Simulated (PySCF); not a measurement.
# Charges calculation of Ni

System: Ni (Fm-3m, 1 atom in the cell).
Method: Kohn-Sham DFT of a periodic cell in Gaussian orbitals, PBE, DZVP-MOLOPT-SR/GTH-PBE, spin-polarised (PySCF 2.14.0).

The structure derives from a Materials Project entry.

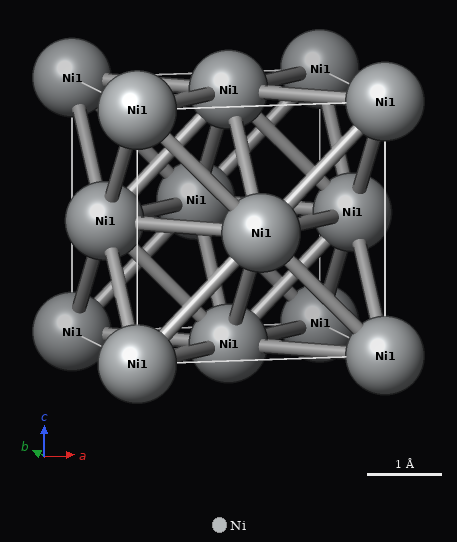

Figure 1. The structure (ball-and-stick view of the cell 4 times as large as that of the calculation, set on its symmetry axes, seen slightly off an axis; atoms are numbered from 1 in the order of the input). An atom can appear more than once, as a periodic image.

Input file
```python
import json
import numpy as np
from pyscf.pbc import gto, scf, dft, df

cell = gto.Cell()
cell.a = '''
  0.0000000000    1.7375729330    1.7375729330
  1.7375729330    0.0000000000    1.7375729330
  1.7375729330    1.7375729330    0.0000000000'''
cell.atom = '''
Ni   0.0000000000    0.0000000000    0.0000000000'''
cell.unit = 'A'
cell.basis = 'DZVP-MOLOPT-SR-GTH-q18'
cell.pseudo = 'GTH-PBE-q18'
cell.ke_cutoff = 302  # hartree
cell.exp_to_discard = 0.02
cell.precision = 1e-08
cell.space_group_symmetry = True
cell.symmorphic = False
cell.max_memory = 5880  # MB
cell.verbose = 4
cell.build()

res = {}
kpts = cell.make_kpts([2, 2, 2], space_group_symmetry=True, time_reversal_symmetry=False)
cell.space_group_symmetry = False  # the mesh holds the operations; no search on the supercells of the integral code
mf = dft.KUKS(cell, kpts, xc='pbe')
mf = mf.multigrid_numint()
mf = mf.smearing(sigma=0.00183747, method='fermi')  # hartree
mf.conv_tol = 1e-07
mf.max_cycle = 60
mf.damp = 0.85
mf.diis_start_cycle = 12

# start: the atomic guess with the open shell of each site polarised
moments = [1.0]
shells = ['d']
dm = mf.get_init_guess()
dm = dm[0] + dm[1]
pop = np.einsum('kij,kji->i', dm, mf.get_ovlp()).real / len(dm)
p = np.zeros(cell.nao)
for i in range(cell.natm):
    idx = [j for j, l in enumerate(cell.ao_labels(fmt=None)) if l[0] == i and l[2][-1] == shells[i]]
    p[idx] = np.clip(moments[i] / max(pop[idx].sum(), 0.1), -1, 1)
w = (p[:, None] + p) / 2
dm0 = np.array([dm * (1 + w) / 2, dm * (1 - w) / 2])

# first stage: moment held at 2 a cell, wide smearing
sigma, tol, cycles = mf.sigma, mf.conv_tol, mf.max_cycle
mf.nelec = (10 * 8, 8 * 8)
mf.fix_spin, mf.sigma, mf.conv_tol, mf.max_cycle = True, 0.01, 1e-4, 20
mf.kernel(dm0)
dm0 = mf.make_rdm1()
mf.fix_spin, mf.sigma, mf.conv_tol, mf.max_cycle = False, sigma, tol, cycles

mf.kernel(dm0)
res.update(converged=bool(mf.converged), e_tot=mf.e_tot, nelec=cell.nelectron, nao=cell.nao, mesh=list(map(int, cell.mesh)), a=cell.lattice_vectors().tolist(), coords=cell.atom_coords().tolist(),
           mo_energy=[[x.tolist() for x in s] for s in mf.mo_energy], mo_occ=[[x.tolist() for x in s] for s in mf.mo_occ])
res.update(e_free=mf.e_free, e_zero=mf.e_zero)
res.update(kpts=kpts.kpts_scaled_ibz.tolist(), weights=kpts.weights_ibz.tolist())
res['parts'] = {k: float(np.real(v)) for k, v in mf.scf_summary.items() if np.isscalar(v)}
json.dump(res, open('results.json', 'w'))
if not mf.converged:
    raise SystemExit('SCF not converged')

print('levels (eV)')
for i, kp in enumerate(res['kpts'][:40]):
    for s in (0, 1):
        print('k %7.4f %7.4f %7.4f %s ' % (*kp, 'ud'[s]), ' '.join('%.3f' % (x * 27.211386) for x in res['mo_energy'][s][i][:17]))

mf = mf.to_khf()  # unfold to the whole mesh
kpts = mf.kpts
# Mulliken populations
dm, s = np.asarray(mf.make_rdm1()), np.asarray(mf.get_ovlp())
sites = cell.aoslice_by_atom()[:, 2:]
pop = np.einsum('skij,kji->si', dm, s).real / len(kpts)
res['moments'] = [(pop[0] - pop[1])[a0:a1].sum() for a0, a1 in sites]
tot = pop[0] + pop[1]
res['mulliken'] = [cell.atom_charge(i) - tot[a0:a1].sum() for i, (a0, a1) in enumerate(sites)]
print('Mulliken charges', np.round(res['mulliken'], 5))
print('Mulliken moments', np.round(res['moments'], 5))
res['meta_lowdin'] = mf.mulliken_meta()[1].tolist()
res['done'] = True
json.dump(res, open('results.json', 'w'))
```

Run on 4 threads of Intel Xeon (Granite Rapids), 128 GiB of memory available, shared host.

Command:
```bash
OMP_NUM_THREADS=4 python -u run.py > log
```

Log
```
Discarded 0 diffused primitive functions, 0 contracted functions

PySCF version 2.14.0

[INPUT] verbose = 4
[INPUT] num. atoms = 1
[INPUT] num. electrons = 18
[INPUT] charge = 0
[INPUT] spin (= nelec alpha-beta = 2S) = 0
[INPUT] symmetry False subgroup None
[INPUT] Mole.unit = A
[INPUT] Symbol           X                Y                Z      unit          X                Y                Z       unit  Magmom
[INPUT]  1 Ni     0.000000000000   0.000000000000   0.000000000000 AA    0.000000000000   0.000000000000   0.000000000000 Bohr   0.0

nuclear repulsion = -113.101765559919
number of shells = 4
number of NR pGTOs = 96
number of NR cGTOs = 26
basis = DZVP-MOLOPT-SR-GTH-q18
ecp = {}
lattice vectors  a1 [0.000000000, 3.283536965, 3.283536965]
                 a2 [3.283536965, 0.000000000, 3.283536965]
                 a3 [3.283536965, 3.283536965, 0.000000000]
dimension = 3
low_dim_ft_type = None
Cell volume = 70.8037
exp_to_discard = 0.02
rcut = 26.65243030706289 (nimgs = [8 8 8])
precision = 1e-08
pseudo = GTH-PBE-q18
ke_cutoff = 302
    = [39 39 39] mesh (59319 PWs)
[Cell] Point group symbol:  m-3m
time reversal: False
k-points in IBZ                         weights
  0:  0.000000,  0.000000,  0.000000    1/8
  1:  0.500000,  0.500000,  0.000000    3/8
  2:  0.500000,  0.500000,  0.500000    4/8

******** <class 'pyscf.pbc.scf.smearing.SmearingKsymAdaptedKUKS'> ********
method = SmearingKsymAdaptedKUKS
initial guess = minao
damping factor = 0.85
level_shift factor = 0
DIIS = <class 'pyscf.scf.diis.CDIIS'>
diis_start_cycle = 12
diis_space = 8
diis_damp = 0
SCF conv_tol = 0.0001
SCF conv_tol_grad = None
SCF max_cycles = 20
direct_scf = True
direct_scf_tol = 1e-13

******** PBC SCF flags ********
N kpts (BZ) = 8
N kpts (IBZ) = 3
Exchange divergence treatment (exxdiv) = ewald
    madelung (= occupied orbital energy shift) = 0.3490795233330828
    Total energy shift due to Ewald probe charge = -1/2 * Nelec*madelung = -3.14171571
DF object = <pyscf.pbc.df.fft.FFTDF object>
number of electrons per unit cell  alpha = 80 beta = 64
XC functionals = pbe
small_rho_cutoff = 0
Uniform grid, mesh = [39 39 39]
Set gradient conv threshold to 0.01
nelec by numeric integration = [9.51048116 8.50585411]
init E= -168.856432528134
    sigma = 0.01  Optimized mu_alpha = 1.25399665502  entropy = 0.493002794545
    sigma = 0.01  Optimized mu_beta  = 1.18062640197  entropy = 0.493002794545
nelec by numeric integration = [10.  8.]
    Total E(T) = -166.3906408935  Free energy = -166.395570921445  E0 = -166.393105907473
cycle= 1 E= -166.3906408935  delta_E= 2.47  |g|= 6.85  |ddm|= 8.84
    sigma = 0.01  Optimized mu_alpha = 1.01478406837  entropy = 0.605663334279
    sigma = 0.01  Optimized mu_beta  = 0.944135035233  entropy = 0.605663334279
nelec by numeric integration = [10.  8.]
    Total E(T) = -168.20567168872  Free energy = -168.211728322063  E0 = -168.208700005391
cycle= 2 E= -168.20567168872  delta_E= -1.82  |g|= 3.86  |ddm|= 5.02
    sigma = 0.01  Optimized mu_alpha = 0.886024568038  entropy = 1.30609459932
    sigma = 0.01  Optimized mu_beta  = 0.808000156922  entropy = 1.30609459932
nelec by numeric integration = [10.  8.]
    Total E(T) = -168.973344461895  Free energy = -168.986405407888  E0 = -168.979874934891
cycle= 3 E= -168.973344461895  delta_E= -0.768  |g|= 1.74  |ddm|= 2.29
    sigma = 0.01  Optimized mu_alpha = 0.856963713571  entropy = 1.30658914841
    sigma = 0.01  Optimized mu_beta  = 0.740031414098  entropy = 1.30658914841
nelec by numeric integration = [10.  8.]
    Total E(T) = -169.150656785808  Free energy = -169.163722677292  E0 = -169.15718973155
cycle= 4 E= -169.150656785808  delta_E= -0.177  |g|= 0.757  |ddm|= 0.927
    sigma = 0.01  Optimized mu_alpha = 0.843584847564  entropy = 1.65155544601
    sigma = 0.01  Optimized mu_beta  = 0.709768364299  entropy = 1.65155544601
nelec by numeric integration = [10.  8.]
    Total E(T) = -169.187357176151  Free energy = -169.203872730611  E0 = -169.195614953381
cycle= 5 E= -169.187357176151  delta_E= -0.0367  |g|= 0.246  |ddm|= 0.408
    sigma = 0.01  Optimized mu_alpha = 0.836834668721  entropy = 1.75963109268
    sigma = 0.01  Optimized mu_beta  = 0.699732109938  entropy = 1.75963109268
nelec by numeric integration = [10.  8.]
    Total E(T) = -169.19214353325  Free energy = -169.209739844177  E0 = -169.200941688714
cycle= 6 E= -169.19214353325  delta_E= -0.00479  |g|= 0.0299  |ddm|= 0.174
    sigma = 0.01  Optimized mu_alpha = 0.833259255912  entropy = 1.76391981621
    sigma = 0.01  Optimized mu_beta  = 0.698056805193  entropy = 1.76391981621
nelec by numeric integration = [10.  8.]
    Total E(T) = -169.192233987471  Free energy = -169.209873185633  E0 = -169.201053586552
cycle= 7 E= -169.192233987471  delta_E= -9.05e-05  |g|= 0.0305  |ddm|= 0.0271
    sigma = 0.01  Optimized mu_alpha = 0.830444158018  entropy = 1.76225246212
    sigma = 0.01  Optimized mu_beta  = 0.697385656923  entropy = 1.76225246212
nelec by numeric integration = [10.  8.]
    Total E(T) = -169.192309035346  Free energy = -169.209931559968  E0 = -169.201120297657
cycle= 8 E= -169.192309035346  delta_E= -7.5e-05  |g|= 0.0275  |ddm|= 0.0194
    sigma = 0.01  Optimized mu_alpha = 0.828063876738  entropy = 1.76026974968
    sigma = 0.01  Optimized mu_beta  = 0.69689372251  entropy = 1.76026974968
nelec by numeric integration = [10.  8.]
    Total E(T) = -169.192375654357  Free energy = -169.209978351854  E0 = -169.201177003105
cycle= 9 E= -169.192375654357  delta_E= -6.66e-05  |g|= 0.0241  |ddm|= 0.0175
    sigma = 0.01  Optimized mu_alpha = 0.826038868352  entropy = 1.75832157974
    sigma = 0.01  Optimized mu_beta  = 0.696504488213  entropy = 1.75832157974
nelec by numeric integration = [10.  8.]
    Total E(T) = -169.19243291496  Free energy = -169.210016130757  E0 = -169.201224522859
cycle= 10 E= -169.19243291496  delta_E= -5.73e-05  |g|= 0.0212  |ddm|= 0.0156
    sigma = 0.01  Optimized mu_alpha = 0.82431527047  entropy = 1.75644479801
    sigma = 0.01  Optimized mu_beta  = 0.696196966835  entropy = 1.75644479801
nelec by numeric integration = [10.  8.]
    Total E(T) = -169.192482247837  Free energy = -169.210046695817  E0 = -169.201264471827
cycle= 11 E= -169.192482247837  delta_E= -4.93e-05  |g|= 0.0186  |ddm|= 0.014
    sigma = 0.01  Optimized mu_alpha = 0.814535519843  entropy = 1.74288862307
    sigma = 0.01  Optimized mu_beta  = 0.694595436568  entropy = 1.74288862307
nelec by numeric integration = [10.  8.]
    Total E(T) = -169.192734113889  Free energy = -169.21016300012  E0 = -169.201448557004
cycle= 12 E= -169.192734113889  delta_E= -0.000252  |g|= 0.00506  |ddm|= 0.0842
    sigma = 0.01  Optimized mu_alpha = 0.814447278519  entropy = 1.73677458272
    sigma = 0.01  Optimized mu_beta  = 0.695392930332  entropy = 1.73677458272
nelec by numeric integration = [10.  8.]
    Total E(T) = -169.192810733236  Free energy = -169.210178479064  E0 = -169.20149460615
cycle= 13 E= -169.192810733236  delta_E= -7.66e-05  |g|= 0.0033  |ddm|= 0.027
    sigma = 0.01  Optimized mu_alpha = 0.814550937632  entropy = 1.73366828483
    sigma = 0.01  Optimized mu_beta  = 0.696076929363  entropy = 1.73366828483
nelec by numeric integration = [10.  8.]
    Total E(T) = -169.192839021195  Free energy = -169.210175704044  E0 = -169.20150736262
Extra cycle  E= -169.192839021195  delta_E= -2.83e-05  |g|= 0.00762  |ddm|= 0.0136
converged SCF energy = -169.192839021195

******** <class 'pyscf.pbc.scf.smearing.SmearingKsymAdaptedKUKS'> ********
method = SmearingKsymAdaptedKUKS
initial guess = minao
damping factor = 0.85
level_shift factor = 0
DIIS = <class 'pyscf.scf.diis.CDIIS'>
diis_start_cycle = 12
diis_space = 8
diis_damp = 0
SCF conv_tol = 1e-07
SCF conv_tol_grad = None
SCF max_cycles = 60
direct_scf = True
direct_scf_tol = 1e-13

******** PBC SCF flags ********
N kpts (BZ) = 8
N kpts (IBZ) = 3
Exchange divergence treatment (exxdiv) = ewald
    madelung (= occupied orbital energy shift) = 0.3490795233330828
    Total energy shift due to Ewald probe charge = -1/2 * Nelec*madelung = -3.14171571
DF object = <pyscf.pbc.df.fft.FFTDF object>
number of electrons per unit cell  alpha = 80 beta = 64
XC functionals = pbe
small_rho_cutoff = 0
Uniform grid, mesh = [39 39 39]
Set gradient conv threshold to 0.000316228
nelec by numeric integration = [10.  8.]
    Total E(T) = -169.192839021195  Free energy = -169.196024584659  E0 = -169.194431802927
init E= -169.192839021195
    sigma = 0.00183747  Optimized mu = 0.698917903992  entropy = 0.971849957452
nelec by numeric integration = [9.625 8.375]
    Total E(T) = -169.199367132437  Free energy = -169.201152877578  E0 = -169.200260005008
cycle= 1 E= -169.199367132437  delta_E= -0.00653  |g|= 0.454  |ddm|= 0.889
    sigma = 0.00183747  Optimized mu = 0.715103946555  entropy = 0.762815732297
nelec by numeric integration = [9.625 8.375]
    Total E(T) = -169.222936323617  Free energy = -169.22433797464  E0 = -169.223637149128
cycle= 2 E= -169.222936323617  delta_E= -0.0236  |g|= 0.104  |ddm|= 0.48
    sigma = 0.00183747  Optimized mu = 0.710665211814  entropy = 0.752076986114
nelec by numeric integration = [9.625 8.375]
    Total E(T) = -169.223547677595  Free energy = -169.224929596494  E0 = -169.224238637045
cycle= 3 E= -169.223547677595  delta_E= -0.000611  |g|= 0.0624  |ddm|= 0.0581
    sigma = 0.00183747  Optimized mu = 0.708140067403  entropy = 0.743320709271
nelec by numeric integration = [9.625 8.375]
    Total E(T) = -169.223805258417  Free energy = -169.22517108792  E0 = -169.224488173168
cycle= 4 E= -169.223805258417  delta_E= -0.000258  |g|= 0.0414  |ddm|= 0.0375
    sigma = 0.00183747  Optimized mu = 0.706674436162  entropy = 0.736309226707
nelec by numeric integration = [9.625 8.375]
    Total E(T) = -169.223941622022  Free energy = -169.225294568137  E0 = -169.22461809508
cycle= 5 E= -169.223941622022  delta_E= -0.000136  |g|= 0.0307  |ddm|= 0.027
    sigma = 0.00183747  Optimized mu = 0.705803849109  entropy = 0.730805479668
nelec by numeric integration = [9.625 8.375]
    Total E(T) = -169.224028174479  Free energy = -169.225371007624  E0 = -169.224699591051
cycle= 6 E= -169.224028174479  delta_E= -8.66e-05  |g|= 0.0248  |ddm|= 0.0214
    sigma = 0.00183747  Optimized mu = 0.705273986958  entropy = 0.726488596595
nelec by numeric integration = [9.625 8.375]
    Total E(T) = -169.224089193815  Free energy = -169.225424094817  E0 = -169.224756644316
cycle= 7 E= -169.224089193815  delta_E= -6.1e-05  |g|= 0.021  |ddm|= 0.0178
    sigma = 0.00183747  Optimized mu = 0.704943691229  entropy = 0.723072167885
nelec by numeric integration = [9.625 8.375]
    Total E(T) = -169.224134452126  Free energy = -169.225463075542  E0 = -169.224798763834
cycle= 8 E= -169.224134452126  delta_E= -4.53e-05  |g|= 0.0181  |ddm|= 0.0152
    sigma = 0.00183747  Optimized mu = 0.704733415604  entropy = 0.720338353477
nelec by numeric integration = [9.625 8.375]
    Total E(T) = -169.224168798505  Free energy = -169.22549239862  E0 = -169.224830598563
cycle= 9 E= -169.224168798505  delta_E= -3.43e-05  |g|= 0.0158  |ddm|= 0.0132
    sigma = 0.00183747  Optimized mu = 0.704597548272  entropy = 0.71812773394
nelec by numeric integration = [9.625 8.375]
    Total E(T) = -169.224195142827  Free energy = -169.225514680995  E0 = -169.224854911911
cycle= 10 E= -169.224195142827  delta_E= -2.63e-05  |g|= 0.0138  |ddm|= 0.0114
    sigma = 0.00183747  Optimized mu = 0.70450935734  entropy = 0.716323325747
nelec by numeric integration = [9.625 8.375]
    Total E(T) = -169.224215463469  Free energy = -169.22553168609  E0 = -169.224873574779
cycle= 11 E= -169.224215463469  delta_E= -2.03e-05  |g|= 0.012  |ddm|= 0.00996
    sigma = 0.00183747  Optimized mu = 0.704138832801  entropy = 0.708049821486
nelec by numeric integration = [9.625 8.375]
    Total E(T) = -169.224284533282  Free energy = -169.225585553588  E0 = -169.224935043435
cycle= 12 E= -169.224284533282  delta_E= -6.91e-05  |g|= 0.0024  |ddm|= 0.0579
    sigma = 0.00183747  Optimized mu = 0.704694865602  entropy = 0.706742182331
nelec by numeric integration = [9.625 8.375]
    Total E(T) = -169.224288525402  Free energy = -169.22558714296  E0 = -169.224937834181
cycle= 13 E= -169.224288525402  delta_E= -3.99e-06  |g|= 0.00151  |ddm|= 0.00914
    sigma = 0.00183747  Optimized mu = 0.704464034065  entropy = 0.70659323613
nelec by numeric integration = [9.625 8.375]
    Total E(T) = -169.22428882014  Free energy = -169.225587164013  E0 = -169.224937992077
cycle= 14 E= -169.22428882014  delta_E= -2.95e-07  |g|= 0.00164  |ddm|= 0.0036
    sigma = 0.00183747  Optimized mu = 0.704644596389  entropy = 0.706468048211
nelec by numeric integration = [9.625 8.375]
    Total E(T) = -169.224289238383  Free energy = -169.225587352227  E0 = -169.224938295305
cycle= 15 E= -169.224289238383  delta_E= -4.18e-07  |g|= 3.45e-06  |ddm|= 0.00198
    sigma = 0.00183747  Optimized mu = 0.704644187785  entropy = 0.706471087385
nelec by numeric integration = [9.625 8.375]
    Total E(T) = -169.224289232798  Free energy = -169.225587352227  E0 = -169.224938292513
cycle= 16 E= -169.224289232798  delta_E= 5.58e-09  |g|= 2.84e-07  |ddm|= 1.78e-05
    sigma = 0.00183747  Optimized mu = 0.7046441136  entropy = 0.706471252616
```

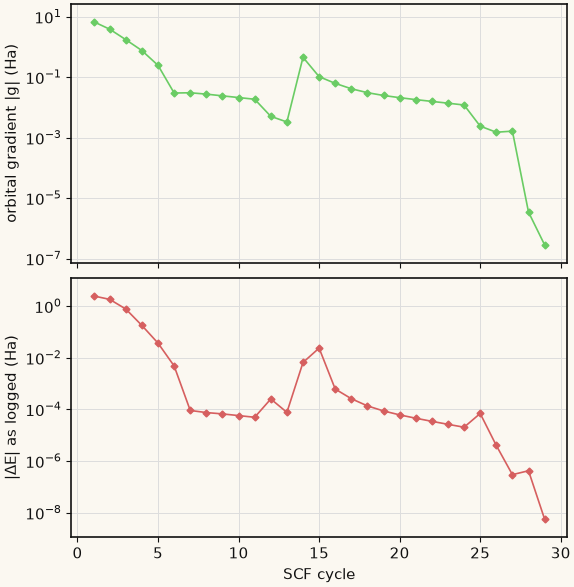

Figure 2. Convergence of the self-consistent field: orbital gradient |g| and size of the energy change against the SCF cycle. All cycles printed in the log are drawn one after another.

```
nelec by numeric integration = [9.625 8.375]
    Total E(T) = -169.224289232495  Free energy = -169.225587352227  E0 = -169.224938292361
Extra cycle  E= -169.224289232495  delta_E= 3.04e-10  |g|= 5.41e-07  |ddm|= 1.56e-06
converged SCF energy = -169.224289232495
levels (eV)
k  0.0000  0.0000  0.0000 u  -88.205 -44.646 -44.646 -44.646 9.444 15.562 15.562 15.562 17.095 17.095 51.411 51.411 51.411 51.916 52.871 52.871 52.871
k  0.0000  0.0000  0.0000 d  -86.412 -42.892 -42.892 -42.891 9.529 17.278 17.278 17.278 18.106 18.106 51.876 51.876 51.876 52.258 53.631 53.631 53.631
k  0.5000  0.5000  0.0000 u  -88.159 -44.881 -44.739 -44.739 13.638 13.782 17.567 17.567 17.836 21.103 28.150 34.276 34.276 39.303 45.718 80.847 85.353
k  0.5000  0.5000  0.0000 d  -86.363 -43.144 -42.991 -42.991 14.261 15.208 18.890 19.532 19.532 21.180 28.667 34.485 34.485 40.056 46.252 81.357 86.369
k  0.5000  0.5000  0.5000 u  -88.170 -44.894 -44.682 -44.682 13.255 15.746 15.746 17.600 17.600 18.316 24.312 45.635 45.635 46.993 49.933 49.933 64.914
k  0.5000  0.5000  0.5000 d  -86.375 -43.159 -42.929 -42.929 14.313 16.989 16.989 18.351 19.174 19.174 25.322 46.079 46.079 47.113 50.387 50.387 65.510
Mulliken charges [-0.]
Mulliken moments [1.25]
 ** Mulliken pop alpha/beta on meta-lowdin orthogonal AOs **
 ** Mulliken pop       alpha | beta **
pop of  0 Ni 3s        0.99990 | 0.99987
pop of  0 Ni 4s        0.22132 | 0.25761
pop of  0 Ni 5s        0.00035 | 0.00086
pop of  0 Ni 3px       1.00000 | 0.99998
pop of  0 Ni 3py       1.00000 | 0.99998
pop of  0 Ni 3pz       1.00000 | 0.99998
pop of  0 Ni 4px       0.05319 | 0.05261
pop of  0 Ni 4py       0.05319 | 0.05261
pop of  0 Ni 4pz       0.05319 | 0.05261
pop of  0 Ni 3dxy      0.97459 | 0.60082
pop of  0 Ni 3dyz      0.97459 | 0.60082
pop of  0 Ni 3dz^2     0.98910 | 0.90559
pop of  0 Ni 3dxz      0.97459 | 0.60082
pop of  0 Ni 3dx2-y2    0.98910 | 0.90559
pop of  0 Ni 4dxy      0.00029 | 0.00064
pop of  0 Ni 4dyz      0.00029 | 0.00064
pop of  0 Ni 4dz^2     0.00031 | 0.00055
pop of  0 Ni 4dxz      0.00029 | 0.00064
pop of  0 Ni 4dx2-y2    0.00031 | 0.00055
pop of  0 Ni 4f-3      0.02886 | 0.02922
pop of  0 Ni 4f-2      0.20193 | 0.20197
pop of  0 Ni 4f-1      0.01731 | 0.01754
pop of  0 Ni 4f+0      0.04617 | 0.04676
pop of  0 Ni 4f+1      0.01731 | 0.01754
pop of  0 Ni 4f+2      0.00000 | 0.00000
pop of  0 Ni 4f+3      0.02886 | 0.02922
In total             9.62500 | 8.37500
 ** Mulliken atomic charges   ( Nelec_alpha | Nelec_beta ) **
charge of  0Ni =      0.00000  (     9.62500      8.37500 )
```

Results in brief

| quantity | value |
| --- | --- |
| outcome | converged |
| space group (tolerance 0.01 Å) | Fm-3m (225) |
| electrons treated | 18 |
| free energy | −4604.8628 eV |
| total energy | −4604.8275 eV |
| Fermi energy | 19.174 eV |
| gap on the k-point mesh | none (metallic) |
| net moment of the cell | 1.25 μB |
| wall time | 30 min (CPU time 2 h) |
| peak memory | 0.53 GiB |

Remarks

Points of doubt noted for this run: coarse mesh. The k-point mesh is coarse for a cell of this size, so the results may not be converged.
